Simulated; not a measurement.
**C6H6O2: one molecule under many settings**

How do the results and run time of C6H6O2 respond when the settings are drawn wide?

Computed with an electronic-structure code, Gaussian basis. Level: the settings change from run to run.

## (1) The geometry

An earlier PBE0-D4 in a triple-zeta def2 set relaxation fixed the geometry.

SMILES `Oc1ccc(O)cc1`, 14 atoms, charge 0, spin multiplicity 1.

Atoms are counted from 1 here; the program's logs count them from 0.

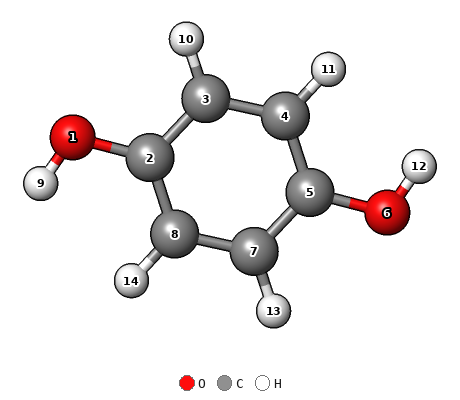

The structure; oxygen red, carbon grey, hydrogen white; atoms are numbered from 1 in the order of the file.

## (2) wB97X/def2-mTZVPP

This run has atoms shaken by 0.08 Å.

The input, in.yaml:

```yaml
crystal:
  periodic: [false, false, false]
  atoms:
    - {symbol: O, position_ang: [1.419129, -0.976623, 2.153192]}
    - {symbol: C, position_ang: [0.792444, -0.585445, 1.229527]}
    - {symbol: C, position_ang: [1.076512, 0.659621, 0.543364]}
    - {symbol: C, position_ang: [0.471207, 1.118195, -0.667875]}
    - {symbol: C, position_ang: [-0.723188, 0.485599, -1.107044]}
    - {symbol: O, position_ang: [-1.300027, 1.065049, -2.212089]}
    - {symbol: C, position_ang: [-1.170268, -0.677418, -0.610138]}
    - {symbol: C, position_ang: [-0.435071, -1.103733, 0.461230]}
    - {symbol: H, position_ang: [0.926734, -1.820465, 2.480855]}
    - {symbol: H, position_ang: [2.069710, 1.323418, 0.995763]}
    - {symbol: H, position_ang: [0.726753, 2.201528, -0.910318]}
    - {symbol: H, position_ang: [-1.034954, 1.918282, -2.461243]}
    - {symbol: H, position_ang: [-2.081818, -1.263221, -0.994137]}
    - {symbol: H, position_ang: [-0.844635, -2.075709, 1.010141]}
basis:
  gaussian: {orbitals: def2-mTZVPP}
hamiltonian: {xc: {name: wB97X}}
```

Launch:

```bash
$ dft run in.yaml --threads 2 --pin off --events-out ev --progress --plain --max-ram 22528MiB --backend cpu
```

The program printed:

```text
Functional definition: wB97X
  name "wB97X"
  cite "Chai & Head-Gordon, J. Chem. Phys. 128, 084106 (2008) doi:10.1063/1.2834918"
  cite "Becke, J. Chem. Phys. 107, 8554 (1997) doi:10.1063/1.475007"
  parameter omega = 0.3/bohr
  parameter cx = 0.157706
  parameter cx1 = 0.726479
  parameter cx2 = 1.04760
  parameter cx3 = -5.70635
  parameter cx4 = 13.2794
  parameter css1 = -4.33879
  parameter css2 = 18.2308
  parameter css3 = -31.7430
  parameter css4 = 17.2901
  parameter cos1 = 2.37031
  parameter cos2 = -11.3995
  parameter cos3 = 6.58405
  parameter cos4 = -3.78132
  # The coefficients of nought are those of the uniform gas.
  exchange = spin_sum(e_x_unif_sr(omega)*poly(b97_u_x, 1 - cx, cx1, cx2, cx3, cx4)) + cx*exact_x_sr(omega)
      + exact_x_lr(omega)
  correlation = spin_sum(e_c_pw_same_spin*poly(b97_u_same, 1, css1, css2, css3, css4))
      + integral(e_c_pw_opposite_spin*poly(b97_u_opposite, 1, cos1, cos2, cos3, cos4))
1754 factors; their error is unknown
414 factors; integrals over basis functions are off by at most 6.7e-6 eV
mean field evaluation 1: about -10404.1243 eV, gradient 5.8e1 eV
mean field evaluation 2: about -10407.2013 eV, gradient 4.7e1 eV
mean field evaluation 4: about -10410.9986 eV, gradient 2.7e0 eV
mean field evaluation 8: about -10411.0121 eV, gradient 4.1e-2 eV
mean field evaluation 16: about -10411.0077 eV, gradient 3.2e-4 eV
mean field -10411.00771270 eV, -382.5974766072 hartree, gradient 2.7e-5 eV, S^2 0.000000; 0 other end points of the search recorded, 0 dependent functions left out
reference -10411.00768398 eV, -382.5974755518 hartree; 29, 29 occupied and 163, 163 virtual orbitals, 1754 factors
Total energy: -10411.00768398 eV, -382.5974755518 hartree
```

It took 9.5 s on 2 threads of AMD EPYC 7R13, shared host; peak memory 0.57 GiB.

## (3) PBE0-DH/aug-pcseg-2

This run has the search for lower states set to light.

The input, in.yaml:

```yaml
crystal:
  periodic: [false, false, false]
  atoms:
    - {symbol: O, position_ang: [1.368999, -1.047925, 2.150683]}
    - {symbol: C, position_ang: [0.674832, -0.553285, 1.089161]}
    - {symbol: C, position_ang: [1.085273, 0.658761, 0.554469]}
    - {symbol: C, position_ang: [0.412536, 1.205056, -0.525933]}
    - {symbol: C, position_ang: [-0.676664, 0.549105, -1.085086]}
    - {symbol: O, position_ang: [-1.370876, 1.043782, -2.146561]}
    - {symbol: C, position_ang: [-1.087080, -0.662961, -0.550420]}
    - {symbol: C, position_ang: [-0.414338, -1.209259, 0.529978]}
    - {symbol: H, position_ang: [0.981156, -1.885052, 2.418101]}
    - {symbol: H, position_ang: [1.934963, 1.167944, 0.992654]}
    - {symbol: H, position_ang: [0.742765, 2.154856, -0.936541]}
    - {symbol: H, position_ang: [-0.983150, 1.881001, -2.413859]}
    - {symbol: H, position_ang: [-1.936770, -1.172145, -0.988603]}
    - {symbol: H, position_ang: [-0.744543, -2.159079, 0.940559]}
basis:
  gaussian: {orbitals: aug-pcseg-2}
hamiltonian: {xc: {name: PBE0-DH}}
scf: {lower_state_search: light}
```

Launch:

```bash
$ dft run in.yaml --threads 2 --pin off --events-out ev --progress --plain --max-ram 22528MiB --backend cuda --devices 0, --max-vram 18GiB
```

The program printed, cut to the lines that bear on the results:

```text
Functional definition: PBE0-DH
  name "PBE0-DH"
  cite "Brémond & Adamo, J. Chem. Phys. 135, 024106 (2011) doi:10.1063/1.3604569"
  cite "Perdew, Burke & Ernzerhof, Phys. Rev. Lett. 77, 3865 (1996) doi:10.1103/PhysRevLett.77.3865"
[...]
3114 factors; integrals over basis functions are off by at most 7.8e-4 eV
[...]
mean field -10399.80882686 eV, -382.1859251435 hartree, gradient 2.7e-6 eV, S^2 0.000000; 0 other end points of the search recorded, 4 dependent functions left out
8 core orbitals not correlated: weight in the atoms' cores, before any rotation towards them, 1.000 or more for the frozen orbitals, at most 0.000 for the correlated occupied ones
reference -10399.80886516 eV, -382.1859265508 hartree; 21, 21 occupied and 473, 473 virtual orbitals, 3114 factors
second order -47.07135049 eV of doubles, -0.00000000 eV of singles
Total energy: -10405.69278397 eV, -382.4021565789 hartree
```

It took 4.8 s on 1 × H100 (card shared with other runs) with 2 threads of AMD EPYC 7R13, shared host; peak host memory 3.8 GiB.

## (4) wPBEh/ANO-RCC-VTZP

This run has relativity set to none.

Edit in.yaml of step 3 so:

```diff
@@ -18,4 +18,4 @@
 basis:
-  gaussian: {orbitals: aug-pcseg-2}
-hamiltonian: {xc: {name: PBE0-DH}}
-scf: {lower_state_search: light}
+  gaussian: {orbitals: ANO-RCC-VTZP}
+hamiltonian: {xc: {name: wPBEh}, pseudopotentials: {relativity: none}}
+output: {forces: true}
```

The command is unchanged.

The program printed, cut to the lines that bear on the results:

```text
Functional definition: wPBEh
  name "wPBEh"
  cite "Heyd, Scuseria & Ernzerhof, J. Chem. Phys. 118, 8207 (2003) doi:10.1063/1.1564060"
  cite "Krukau, Vydrov, Izmaylov & Scuseria, J. Chem. Phys. 125, 224106 (2006) doi:10.1063/1.2404663"
  cite "Heyd & Scuseria, J. Chem. Phys. 120, 7274 (2004) doi:10.1063/1.1668634"
  cite "Ernzerhof & Perdew, J. Chem. Phys. 109, 3313 (1998) doi:10.1063/1.476928"
  cite "Perdew, Burke & Ernzerhof, Phys. Rev. Lett. 77, 3865 (1996) doi:10.1103/PhysRevLett.77.3865"
  parent pbe
[...]
2092 factors; their error is unknown
148 factors; integrals over basis functions are off by at most 6.8e-7 eV
[...]
mean field -10406.78146282 eV, -382.4421647889 hartree, gradient 2.6e-5 eV, S^2 0.000000; 0 other end points of the search recorded, 0 dependent functions left out
[...]
reference -10406.78153303 eV, -382.4421673691 hartree; 29, 29 occupied and 295, 295 virtual orbitals, 2092 factors
[...]
WARN: the results are in doubt because the basis set is contracted for relativity, which is off
[...]
Atom 4 at    -0.676664     0.549105    -1.085086 Å, force     0.018625    -0.033233     0.043770 eV/Å
Atom 5 at    -1.370876     1.043782    -2.146561 Å, force     0.038761     0.122286    -0.056586 eV/Å
Atom 6 at    -1.087080    -0.662961    -0.550420 Å, force    -0.043371    -0.012106    -0.032956 eV/Å
Atom 7 at    -0.414338    -1.209259     0.529978 Å, force    -0.006266    -0.048692     0.031492 eV/Å
Atom 8 at     0.981156    -1.885052     2.418101 Å, force     0.057997     0.080757    -0.005749 eV/Å
Atom 9 at     1.934963     1.167944     0.992654 Å, force    -0.029758    -0.015031    -0.017521 eV/Å
Atom 10 at     0.742765     2.154856    -0.936541 Å, force    -0.013035    -0.031587     0.011717 eV/Å
Atom 11 at    -0.983150     1.881001    -2.413859 Å, force    -0.057937    -0.080776     0.005693 eV/Å
Atom 12 at    -1.936770    -1.172145    -0.988603 Å, force     0.029757     0.015026     0.017502 eV/Å
Atom 13 at    -0.744543    -2.159079     0.940559 Å, force     0.013003     0.031617    -0.011670 eV/Å
Dipole moment:    -0.000033     0.000026     0.000033 e Å
In doubt: the basis set is contracted for relativity, which is off
```

Run time: 5.5 s. Hardware: 1 × H100 (card shared with other runs) with 2 threads of AMD EPYC 7R13, shared host; peak host memory 1.4 GiB.

Largest force 0.140 eV/Å, dipole 0.00 D. The log holds a warning on this run.

## (5) SVWN5/def2-TZVP

Set apart from the defaults: atoms shaken by 0.15 Å.

The input, in.yaml:

```yaml
crystal:
  periodic: [false, false, false]
  atoms:
    - {symbol: O, position_ang: [1.218499, -0.980307, 2.080450]}
    - {symbol: C, position_ang: [0.559878, -0.460012, 1.066064]}
    - {symbol: C, position_ang: [1.082788, 0.599351, 0.703742]}
    - {symbol: C, position_ang: [0.402975, 1.065590, -0.479182]}
    - {symbol: C, position_ang: [-0.526231, 0.457958, -1.193968]}
    - {symbol: O, position_ang: [-1.161481, 1.051969, -2.018309]}
    - {symbol: C, position_ang: [-1.459364, -0.777585, -0.490769]}
    - {symbol: C, position_ang: [-0.398654, -1.051455, 0.675277]}
    - {symbol: H, position_ang: [0.976923, -1.868618, 2.324587]}
    - {symbol: H, position_ang: [1.947062, 1.147908, 0.925574]}
    - {symbol: H, position_ang: [0.773308, 2.200124, -0.766764]}
    - {symbol: H, position_ang: [-0.999481, 1.901223, -2.452368]}
    - {symbol: H, position_ang: [-1.877144, -1.229915, -1.096868]}
    - {symbol: H, position_ang: [-0.917083, -2.439337, 0.896982]}
basis:
  gaussian: {orbitals: def2-TZVP}
hamiltonian: {xc: {name: SVWN5}}
output: {forces: true}
```

Same command.

The program printed, cut to the lines that bear on the results:

```text
Functional definition: SVWN5
  name "SVWN5"
  cite "Dirac, Proc. Camb. Phil. Soc. 26, 376 (1930) doi:10.1017/S0305004100016108"
  cite "Slater, Phys. Rev. 81, 385 (1951) doi:10.1103/PhysRev.81.385"
  cite "Vosko, Wilk & Nusair, Can. J. Phys. 58, 1200 (1980) doi:10.1139/p80-159"
[...]
1646 factors; their error is unknown
[...]
mean field -10321.33001678 eV, -379.3018820681 hartree, gradient 2.0e-5 eV, S^2 0.000000; 0 other end points of the search recorded, 0 dependent functions left out
[...]
reference -10321.33005820 eV, -379.3018835899 hartree; 29, 29 occupied and 255, 255 virtual orbitals, 1646 factors
Total energy: -10321.33005820 eV, -379.3018835899 hartree
Atom 0 at     1.218499    -0.980307     2.080450 Å, force     2.845209    -0.837034     3.292227 eV/Å
Atom 1 at     0.559878    -0.460012     1.066064 Å, force     6.966418    -2.003701     8.298211 eV/Å
[...]
Atom 4 at    -0.526231     0.457958    -1.193968 Å, force    -2.330365    -5.568259     6.747821 eV/Å
Atom 5 at    -1.161481     1.051969    -2.018309 Å, force    -5.755852     3.007649    -7.853641 eV/Å
Atom 6 at    -1.459364    -0.777585    -0.490769 Å, force    17.028909    12.336249    12.192156 eV/Å
Atom 7 at    -0.398654    -1.051455     0.675277 Å, force   -18.651991   -11.814304    -9.214462 eV/Å
Atom 8 at     0.976923    -1.868618     2.324587 Å, force    -0.677417    -0.966664     0.019764 eV/Å
Atom 9 at     1.947062     1.147908     0.925574 Å, force     1.237089     0.375251     1.276532 eV/Å
Atom 10 at     0.773308     2.200124    -0.766764 Å, force    -1.031829    -2.628728     0.045010 eV/Å
Atom 11 at    -0.999481     1.901223    -2.452368 Å, force     1.009574     0.396320     0.401146 eV/Å
Atom 12 at    -1.877144    -1.229915    -1.096868 Å, force    -7.973028    -8.856447   -10.045190 eV/Å
Atom 13 at    -0.917083    -2.439337     0.896982 Å, force     2.231465     3.846920     0.519037 eV/Å
Dipole moment:     0.023330     0.180815    -0.344413 e Å
```

Wall time 2.6 s (1 × H100 (card shared with other runs) with 2 threads of AMD EPYC 7R13, shared host); peak host memory 0.85 GiB.

Largest force 24.307 eV/Å, dipole 1.87 D.

## (6) r2SCAN/def2-mTZVP

Set apart from the defaults: relativity set to scalar.

The input, in.yaml:

```yaml
crystal:
  periodic: [false, false, false]
  atoms:
    - {symbol: O, position_ang: [1.368999, -1.047925, 2.150683]}
    - {symbol: C, position_ang: [0.674832, -0.553285, 1.089161]}
    - {symbol: C, position_ang: [1.085273, 0.658761, 0.554469]}
    - {symbol: C, position_ang: [0.412536, 1.205056, -0.525933]}
    - {symbol: C, position_ang: [-0.676664, 0.549105, -1.085086]}
    - {symbol: O, position_ang: [-1.370876, 1.043782, -2.146561]}
    - {symbol: C, position_ang: [-1.087080, -0.662961, -0.550420]}
    - {symbol: C, position_ang: [-0.414338, -1.209259, 0.529978]}
    - {symbol: H, position_ang: [0.981156, -1.885052, 2.418101]}
    - {symbol: H, position_ang: [1.934963, 1.167944, 0.992654]}
    - {symbol: H, position_ang: [0.742765, 2.154856, -0.936541]}
    - {symbol: H, position_ang: [-0.983150, 1.881001, -2.413859]}
    - {symbol: H, position_ang: [-1.936770, -1.172145, -0.988603]}
    - {symbol: H, position_ang: [-0.744543, -2.159079, 0.940559]}
basis:
  gaussian: {orbitals: def2-mTZVP}
hamiltonian: {xc: {name: r2SCAN}, pseudopotentials: {relativity: scalar}}
output: {forces: true}
```

Launch:

```bash
$ dft run in.yaml --threads 2 --pin off --events-out ev --progress --plain --max-ram 22528MiB --backend cpu
```

The program printed, cut to the lines that bear on the results:

```text
Functional definition: r2SCAN
  name "r2SCAN"
  cite "Furness, Kaplan, Ning, Perdew & Sun, J. Phys. Chem. Lett. 11, 8208 (2020) doi:10.1021/acs.jpclett.0c02405"
  cite "Furness, Kaplan, Ning, Perdew & Sun, J. Phys. Chem. Lett. 11, 9248 (2020) doi:10.1021/acs.jpclett.0c03077"
  parent r2scan
[...]
1672 factors; their error is unknown
[...]
mean field -10416.18242405 eV, -382.7876437417 hartree, gradient 1.1e-5 eV, S^2 0.000000; 0 other end points of the search recorded, 0 dependent functions left out
[...]
reference -10416.18243625 eV, -382.7876441900 hartree; 29, 29 occupied and 151, 151 virtual orbitals, 1672 factors
Total energy: -10416.18243625 eV, -382.7876441900 hartree
Relativity: scalar
Atom 0 at     1.368999    -1.047925     2.150683 Å, force     0.414935     0.162297     0.280606 eV/Å
[...]
Atom 4 at    -0.676664     0.549105    -1.085086 Å, force     0.148379    -0.040329     0.176249 eV/Å
Atom 5 at    -1.370876     1.043782    -2.146561 Å, force    -0.414902    -0.162357    -0.280659 eV/Å
Atom 6 at    -1.087080    -0.662961    -0.550420 Å, force    -0.135827    -0.109939    -0.047893 eV/Å
Atom 7 at    -0.414338    -1.209259     0.529978 Å, force    -0.077979    -0.132590     0.026152 eV/Å
Atom 8 at     0.981156    -1.885052     2.418101 Å, force    -0.150601    -0.296048     0.081332 eV/Å
Atom 9 at     1.934963     1.167944     0.992654 Å, force     0.050121     0.025479     0.029362 eV/Å
Atom 10 at     0.742765     2.154856    -0.936541 Å, force     0.025953     0.063910    -0.023908 eV/Å
Atom 11 at    -0.983150     1.881001    -2.413859 Å, force     0.150606     0.296071    -0.081332 eV/Å
Atom 12 at    -1.936770    -1.172145    -0.988603 Å, force    -0.050126    -0.025481    -0.029377 eV/Å
Atom 13 at    -0.744543    -2.159079     0.940559 Å, force    -0.025979    -0.063885     0.023948 eV/Å
Dipole moment:    -0.000034     0.000027     0.000034 e Å
```

Run time: 6.5 s. Hardware: 2 threads of AMD EPYC 7R13, shared host; peak memory 0.33 GiB.

Largest force 0.527 eV/Å, dipole 0.00 D.

## (7) RPA/def2-SVPD

Set apart from the defaults: atoms shaken by 0.08 Å, finite nuclei, correlated electrons set to outside_noble_gas, high accuracy, the search for lower states set to full.

The input, in.yaml:

```yaml
crystal:
  periodic: [false, false, false]
  atoms:
    - {symbol: O, position_ang: [1.247786, -0.993389, 2.202122]}
    - {symbol: C, position_ang: [0.647830, -0.477057, 0.932505]}
    - {symbol: C, position_ang: [1.094392, 0.712756, 0.633777]}
    - {symbol: C, position_ang: [0.439382, 1.170433, -0.574786]}
    - {symbol: C, position_ang: [-0.824170, 0.538671, -1.180287]}
    - {symbol: O, position_ang: [-1.484738, 1.025096, -2.158083]}
    - {symbol: C, position_ang: [-0.989383, -0.697034, -0.460610]}
    - {symbol: C, position_ang: [-0.490399, -1.167421, 0.503696]}
    - {symbol: H, position_ang: [0.967495, -1.954341, 2.432431]}
    - {symbol: H, position_ang: [1.901121, 1.186338, 0.898896]}
    - {symbol: H, position_ang: [0.743041, 2.209392, -0.847551]}
    - {symbol: H, position_ang: [-1.022958, 1.851145, -2.446045]}
    - {symbol: H, position_ang: [-1.970688, -1.191704, -0.994950]}
    - {symbol: H, position_ang: [-0.763932, -2.085386, 0.843564]}
basis:
  gaussian: {orbitals: def2-SVPD, nuclear_model: gaussian}
hamiltonian: {xc: {name: HF}}
correlation: {method: rpa, electrons: outside_noble_gas}
accuracy: high
scf: {lower_state_search: full}
```

The command is unchanged.

The program printed:

```text
Functional definition: HF
  name "HF"
  cite "Fock, Z. Phys. 61, 126 (1930) doi:10.1007/BF01340294"
  parent pbe
  exchange = exact_x
  correlation = 0
4336 factors; integrals over basis functions are off by at most 3.3e-9 eV
mean field evaluation 1: about -10334.4550 eV, gradient 4.6e1 eV
mean field evaluation 2: about -10334.4581 eV, gradient 4.6e1 eV
mean field evaluation 4: about -10339.5934 eV, gradient 5.7e0 eV
mean field evaluation 8: about -10339.6884 eV, gradient 4.0e-1 eV
mean field -10339.68985035 eV, -379.9765935070 hartree, gradient 1.2e-8 eV, S^2 0.000000; 0 other end points of the search recorded, 0 dependent functions left out; unrestricted orbitals would lower it
mean field evaluation 16: about -10339.7733 eV, gradient 2.4e0 eV
8 core orbitals not correlated: weight in the atoms' cores, before any rotation towards them, 1.000 or more for the frozen orbitals, at most 0.000 for the correlated occupied ones
reference -10339.68985035 eV, -379.9765935070 hartree; 21, 21 occupied and 185, 185 virtual orbitals, 4336 factors
Total energy: -10375.67300908 eV, -381.2989502001 hartree
```

Wall time 31 s (2 threads of AMD EPYC 7R13, shared host); peak memory 1.7 GiB.

## (8) LC-wPBE/def2-SVP

Options: density fitting with cc-pVTZ-jkfit, high accuracy.

The input, in.yaml:

```yaml
crystal:
  periodic: [false, false, false]
  atoms:
    - {symbol: O, position_ang: [1.368999, -1.047925, 2.150683]}
    - {symbol: C, position_ang: [0.674832, -0.553285, 1.089161]}
    - {symbol: C, position_ang: [1.085273, 0.658761, 0.554469]}
    - {symbol: C, position_ang: [0.412536, 1.205056, -0.525933]}
    - {symbol: C, position_ang: [-0.676664, 0.549105, -1.085086]}
    - {symbol: O, position_ang: [-1.370876, 1.043782, -2.146561]}
    - {symbol: C, position_ang: [-1.087080, -0.662961, -0.550420]}
    - {symbol: C, position_ang: [-0.414338, -1.209259, 0.529978]}
    - {symbol: H, position_ang: [0.981156, -1.885052, 2.418101]}
    - {symbol: H, position_ang: [1.934963, 1.167944, 0.992654]}
    - {symbol: H, position_ang: [0.742765, 2.154856, -0.936541]}
    - {symbol: H, position_ang: [-0.983150, 1.881001, -2.413859]}
    - {symbol: H, position_ang: [-1.936770, -1.172145, -0.988603]}
    - {symbol: H, position_ang: [-0.744543, -2.159079, 0.940559]}
basis:
  gaussian: {orbitals: def2-SVP, fitting: {mean_field: cc-pVTZ-jkfit}}
hamiltonian: {xc: {name: LC-wPBE}}
accuracy: high
```

The command is unchanged.

The program printed, cut to the lines that bear on the results:

```text
Functional definition: LC-wPBE
  name "LC-wPBE"
  cite "Vydrov & Scuseria, J. Chem. Phys. 125, 234109 (2006) doi:10.1063/1.2409292"
  cite "Heyd & Scuseria, J. Chem. Phys. 120, 7274 (2004) doi:10.1063/1.1668634"
  cite "Ernzerhof & Perdew, J. Chem. Phys. 109, 3313 (1998) doi:10.1063/1.476928"
  cite "Perdew, Burke & Ernzerhof, Phys. Rev. Lett. 77, 3865 (1996) doi:10.1103/PhysRevLett.77.3865"
  parent pbe
[...]
812 factors; integrals over basis functions are off by at most 1.2e-1 eV
812 factors; integrals over basis functions are off by at most 3.7e-7 eV
[...]
mean field -10399.06187440 eV, -382.1584751470 hartree, gradient 4.7e-8 eV, S^2 0.000000; 0 other end points of the search recorded, 0 dependent functions left out
reference -10399.06187440 eV, -382.1584751470 hartree; 29, 29 occupied and 113, 113 virtual orbitals, 812 factors
Total energy: -10399.06187440 eV, -382.1584751470 hartree
```

Run time: 4.6 s. Hardware: 2 threads of AMD EPYC 7R13, shared host; peak memory 0.44 GiB.

[end of part 1 of 2]
